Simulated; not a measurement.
# Single-point calculation of LiYSe2 (part 1 of 2)

The run: single-point calculation of LiYSe2 (slab, 8 atoms in the cell). Method and program: DFT PBE, scalar-relativistic, plane waves, PAW, no spin polarisation.

The structure derives from a Materials Project entry. It belongs to a series of runs on one base structure; here: clean surface. Figures and captions count atoms from 1; the log counts them from 0 in places.

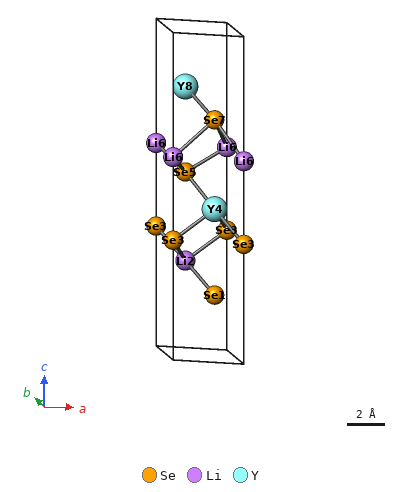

*The structure as given in the input (ball-and-stick view of the cell of the calculation, with the vacuum cut short, seen slightly off an axis; atoms are numbered from 1 in the order of the input).*

### Results in brief

| quantity | value |
| --- | --- |
| outcome | converged |
| electrons treated | 92 |
| free energy | −29991.2993 eV |
| work function, top face | 4.10 eV |
| work function, bottom face | 7.01 eV |
| Fermi energy | 0.800 eV |
| gap on the k-point mesh | none (metallic) |
| work function (upper face) | 4.10 eV |
| largest force (length of the vector) | 0.603 eV/Å |
| hardware | 1 thread of Arm Neoverse N1, 98 GiB of memory available, shared host |
| wall time | 2.9 min |
| peak memory | 0.79 GiB |

### Remarks

Notes on the run: the exchange-correlation potential is rough where the density is thin.

### The input
```yaml
crystal:
  lattice:
    - [4.05931538, 0.0, 0.0]
    - [-2.02965769, 3.51547024, 0.0]
    - [0.0, 0.0, 28.2733886046]
  atoms:
    - { symbol: Se, position: [0.6666666666, 0.3333333334, 0.3006360546] }
    - { symbol: Li, position: [0.3333333334, 0.6666666668, 0.3569619061] }
    - { symbol: Se, position: [0.0, 0.0, 0.4132877679] }
    - { symbol: "Y", position: [0.6666666666, 0.3333333334, 0.4710959261] }
    - { symbol: Se, position: [0.3333333334, 0.6666666668, 0.5326559429] }
    - { symbol: Li, position: [0.0, 0.0, 0.5780703228] }
    - { symbol: Se, position: [0.6666666666, 0.3333333334, 0.6481416216] }
    - { symbol: "Y", position: [0.3333333334, 0.6666666668, 0.7021913692] }
basis:
  ecutwfc: 420.0
  fft_grid_basis: typed
kpoints:
  mp_grid: { grid: [15, 15, 1] }
hamiltonian:
  xc: pbe
  pseudopotentials: { kind: paw }
scf:
  occupations: { method: gaussian, width: 0.05 }
output:
  forces: true
  eigenvalues: true
  band_densities:
    - { e_range: [-2.0, -1.0] }
    - { e_range: [-1.0, -0.5] }
    - { e_range: [-0.5, -0.25] }
    - { e_range: [-0.25, 0.0] }
    - { e_range: [0.0, 0.25] }
    - { e_range: [0.25, 0.5] }
    - { e_range: [0.5, 1.0] }
    - { e_range: [1.0, 1.5] }
  band_residual_tolerance: 1.0e-05
  write_potential: true
  elf: true
  write_density: true
  volumetric_format: npy
efield:
  axis: 3
  dipole_correction: true
  ramp_width: 0.04
checkpoint:
  read: start.run
  write: ck
  compress: false
  write_wavefunctions: false
  write_every: 100000
```

Command:
```bash
dft run input.yaml --threads 1 --pin off --max-ram 2211MiB --backend cpu --events-out ev --progress --plain --runs-dir out
```

### Output
```
Engine: dft, aarch64-unknown-linux-gnu
Pseudopotentials: kind: paw
Pseudopotential: Se, paw, valence charge 16, recommended cutoff 420 eV (normal), Se.paw
Pseudopotential: Li, paw, valence charge 3, recommended cutoff 420 eV (normal), Li.paw
Pseudopotential: Y, paw, valence charge 11, recommended cutoff 420 eV (normal), Y.paw
Functional definition: PBE
  parameter kappa = 0.804
  parameter beta = 0.06672455060314922
  exchange = pbe_x(kappa = kappa, mu = beta*pi^2/3)
  correlation = pbe_c(beta = beta)
Crystal: 8 atoms, lattice volume = 403.473 Å³
Basis set: ecut = 420 eV, 7907 PW (Γ), exchange–correlation on 60×60×384 points (8 copies of the dense FFT grid, shifted against one another)
Bands: 56, of which v1, the nominal top of the filled ones, is band 46 counted from 1 (45 counted from 0)
Symmetry: 6 space group operations
Space group: P3m1 (ITA 156), of the structure as read, at distance tolerance 7.4e-5 Å
k-points: 27 of 225 (time reversal used)
Non-local potential: Se, projectors of the file, l = 0: 2, l = 1: 2, l = 2: 3, l = 3: 1
Non-local potential: Li, projectors of the file, l = 0: 3, l = 1: 2, l = 2: 1
Non-local potential: Y, projectors of the file, l = 0: 3, l = 1: 2, l = 2: 2, l = 3: 1
PAW form: soft (Blöchl's): semilocal exchange-correlation on the pseudo side does not see the compensation charge
PAW one-centre angular grid: Se, 590 points (default); XC on 64 Gauss nodes
PAW one-centre angular grid: Li, 110 points (default); XC on 64 Gauss nodes
PAW one-centre angular grid: Y, 590 points (default); XC on 64 Gauss nodes
Initial density: read from a saved state, or passed on in memory by an earlier SCF of this step, an earlier step, the calling program or the single point that the run made first
Stability of the state it starts from, as read at its close in the unpolarized treatment: not read negative (Ritz values of 1 − χ₀K, real part plus size of imaginary part, from 1.0 to 1.1, by its mixing steps under the symmetry group of the SCF that read it)
Initial wavefunctions: pseudopotential atomic-orbital guess
Functional: x = pbe(κ = 0.804, μ = 0.2195149727645171), c = pbe(β = 0.06672455060314922)
iter 1 solved again at ethr=1.46e-6 eV; its pass at ethr=3.10e-3 eV (dr2=1.35e-3 eV) is discarded
SCF iter   1: F=—  HF=-29991.299196 eV  |F-HF|=—  |Δ(HF+E_count)|=         —  Δρ=1.98e-4  dr2=4.11e-3  ethr=1.46e-6  p=0.230 e·Å  D=1.03e-1 V/Å  ΔV_dip=-2.91 eV  dr2_dipole=3.03e-3  V_vac-E_F(+/−)=4.11/7.02 eV  ⟨swp⟩=3.6  Hψ=9525  notcnv=0
efield: sawtooth ramp at fractional position 0.9800 (handed on by an earlier solve), width 0.0400; the density the first Hamiltonian is built on has a dipole p = 0.230 e·Å; the dipole correction subtracts the counter field D = 1.03e-1 V/Å, which shifts the + side's vacuum level by -2.91 eV against the − side's; the planar-averaged density in the ramp window peaks in size at 1.2e-5 e/Å³
eigensolver tolerance schedule calibrated: the retry pair's looser diagonalisation under-reported the residual by θ = 0.67 (0.20/decade); ethr = c·dr2/N_el runs at the constant in force after the calibration composes with the one it found (an armed cap, an earlier calibration), c = 2.4e-2
preconditioner: auto → LDOS  [metal: Δε(μ)=0.004 eV  Ē_g=7.120 eV  σ=0.050 eV  W_gap=0.05  n_scr=84 (ndim 8)  ℏωp=10.5 eV  f_vac=0.466  D(μ)=14.13/eV (n_scr^D=112)  β→1.0]
SCF iter   2: F=—  HF=-29991.299178 eV  |F-HF|=—  |Δ(HF+E_count)|=   1.75e-5  Δρ=1.86e-4  dr2=2.71e-4  ethr=1.09e-6  p=0.230 e·Å  D=1.03e-1 V/Å  ΔV_dip=-2.91 eV  dr2_dipole=9.61e-5  V_vac-E_F(+/−)=4.11/7.02 eV  ⟨swp⟩=2.0  Hψ=1740  notcnv=0
SCF iter   3: F=—  HF=-29991.299315 eV  |F-HF|=—  |Δ(HF+E_count)|=   1.37e-4  Δρ=4.54e-5  dr2=1.51e-4  ethr=7.22e-8  p=0.230 e·Å  D=1.03e-1 V/Å  ΔV_dip=-2.91 eV  dr2_dipole=1.04e-4  V_vac-E_F(+/−)=4.10/7.02 eV  ⟨swp⟩=2.0  Hψ=1851  notcnv=0
SCF iter   4: F=—  HF=-29991.299314 eV  |F-HF|=—  |Δ(HF+E_count)|=   8.36e-7  Δρ=1.74e-5  dr2=1.86e-5  ethr=4.02e-8  p=0.230 e·Å  D=1.03e-1 V/Å  ΔV_dip=-2.91 eV  dr2_dipole=1.13e-5  V_vac-E_F(+/−)=4.10/7.02 eV  ⟨swp⟩=1.0  Hψ=1512  notcnv=0
SCF iter   5: F=—  HF=-29991.299334 eV  |F-HF|=—  |Δ(HF+E_count)|=   1.98e-5  Δρ=1.03e-5  dr2=6.14e-6  ethr=4.94e-9  p=0.230 e·Å  D=1.03e-1 V/Å  ΔV_dip=-2.91 eV  dr2_dipole=4.11e-6  V_vac-E_F(+/−)=4.10/7.02 eV  ⟨swp⟩=2.0  Hψ=1753  notcnv=0
SCF iter   6: F=—  HF=-29991.299334 eV  |F-HF|=—  |Δ(HF+E_count)|=   1.45e-7  Δρ=5.21e-6  dr2=6.72e-7  ethr=1.63e-9  p=0.230 e·Å  D=1.03e-1 V/Å  ΔV_dip=-2.91 eV  dr2_dipole=3.70e-7  V_vac-E_F(+/−)=4.10/7.02 eV  ⟨swp⟩=1.8  Hψ=1553  notcnv=0
SCF iter   7: F=—  HF=-29991.299334 eV  |F-HF|=—  |Δ(HF+E_count)|=   1.65e-7  Δρ=3.54e-6  dr2=1.54e-7  ethr=1.79e-10  p=0.230 e·Å  D=1.03e-1 V/Å  ΔV_dip=-2.91 eV  dr2_dipole=8.05e-9  V_vac-E_F(+/−)=4.10/7.02 eV  ⟨swp⟩=2.0  Hψ=1926  notcnv=0
SCF iter   8: F=-29991.299334 eV  HF=-29991.299334 eV  |F-HF|=3.28e-8  |Δ(HF+E_count)|=   2.20e-8  Δρ=1.57e-6  dr2=5.05e-8  ethr=2.66e-11  p=0.230 e·Å  D=1.03e-1 V/Å  ΔV_dip=-2.91 eV  dr2_dipole=3.61e-8  V_vac-E_F(+/−)=4.10/7.02 eV  ⟨swp⟩=17.9  Hψ=10981  notcnv=0
SCF 1 converged in 8 iterations: F = -29991.299334 eV  dr2 = 5.05e-8
  greatest PAW one-centre occupation: 1.000 electrons in one spin orbital (limit 2), on the Se atom at site 0 (counted from 0), in its partial waves of l = 2
```

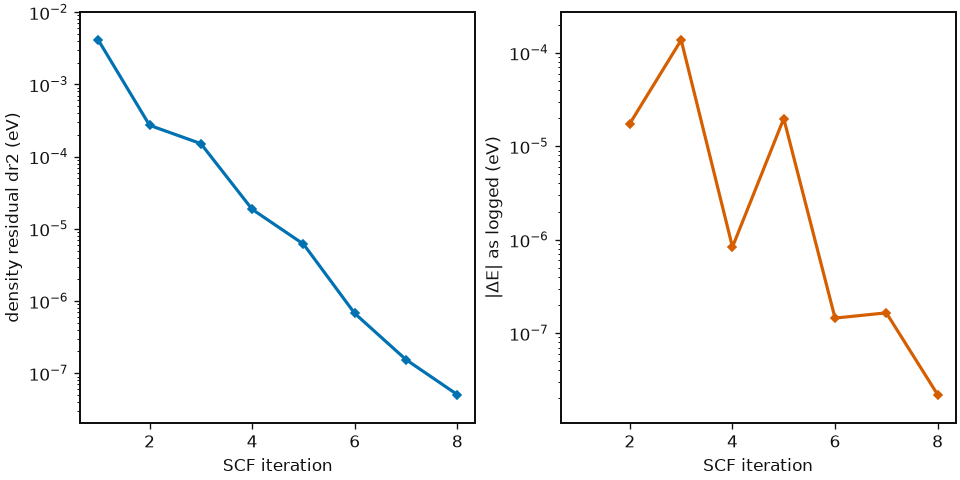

*Convergence of the self-consistent field: density residual dr2 and size of the energy change against the SCF iteration.*

The residual falls at every step.

```
NSCF: frozen V_eff on 6 k-points
efield: sawtooth ramp at fractional position 0.9800 (kept from the solve that this one continues, or follows in the run), width 0.0400; the density the first Hamiltonian is built on has a dipole p = 0.230 e·Å; the dipole correction subtracts the counter field D = 1.03e-1 V/Å, which shifts the + side's vacuum level by -2.91 eV against the − side's; the planar-averaged density in the ramp window peaks in size at 1.2e-5 e/Å³
WARN: The input density's exchange-correlation potential varies sharply where the density is thin. Do not read a vacuum level from v_tot or v_xc, or from such a field of the output density. On a cell that repeats whose density bears no net charge and no dipole along the vacuum's axis use v_es (v_loc + v_h of the components); under efield.dipole_correction with no amplitude use v_es + v_field, which holds any external_charges[].barrier, or the levels of the report's work_function block, which leave it out; under a non-zero efield.amplitude the vacuum is tilted and has no level; on a cell that repeats and bears such a dipole with no correction it is tilted too, and efield.dipole_correction with no amplitude gives each side of its ramp a level where efield: is served; in a cell that repeats whose density bears a net charge (total_charge, or a fill off its count) it is curved and has none; of a slab under crystal.periodic whose density bears no net charge use v_es, which has a level on each side, short of where the two are joined; of another it falls or rises all the way out and has none; of a slab beside external_charges read slab_vacuum_level instead, which it has where they leave it neutral. The grid or the basis barely resolves most such structure, and the values can differ between equally converged runs; as a rule a tighter scf.convergence.dr2_threshold does not remove it. Where the density itself ripples (under the LDA too) a higher basis.ecutwfc lessens it. The files hold the spikes' plane waves up to the density's cutoff. Files: v_tot and the like, and their columns of v_z.tsv (output.write_potential); v_xc and the like, and their columns of v_comp_z.tsv (output.write_potential_components); where files of the output density stand in their place, no point of their own thin density is over the threshold below, and this is of outcome.potential() and, of a run that writes arrays (npy), the arrays of these names. Measured: with its Gaussian average of σ = 0.25 Å subtracted twice, the exchange-correlation potential is over 0.1 eV at 53 of the grid points where the equally averaged density (valence and model cores) is under 1e-3 e/Å³, and 0.158 eV at the most among them, at an averaged density of 1.3e-7 e/Å³. See output.write_potential in the manual, Limitations
SCF converged after 8 iterations
Free energy (F): -29991.299334 eV
Harris-Foulkes:  -29991.299334 eV  (|F-HF|=3.28e-8)
Internal energy: -29991.281670 eV  (E = F + TS)
E sigma→0 (E₀):  -29991.290502 eV
Entropy (-TS):   -0.017664 eV (-2.208 meV/atom)
Fermi energy:    0.800102 eV
Dipole field:    D = 0.102920 V/Å  (p = 0.229484 e·Å, saw-weighted, corrected)
Work function:   Φ+ = 4.1048 eV   Φ− = 7.0147 eV
Levels:          The Fermi level and band energies are counted from a zero that moves with the ramp; work functions are not
```
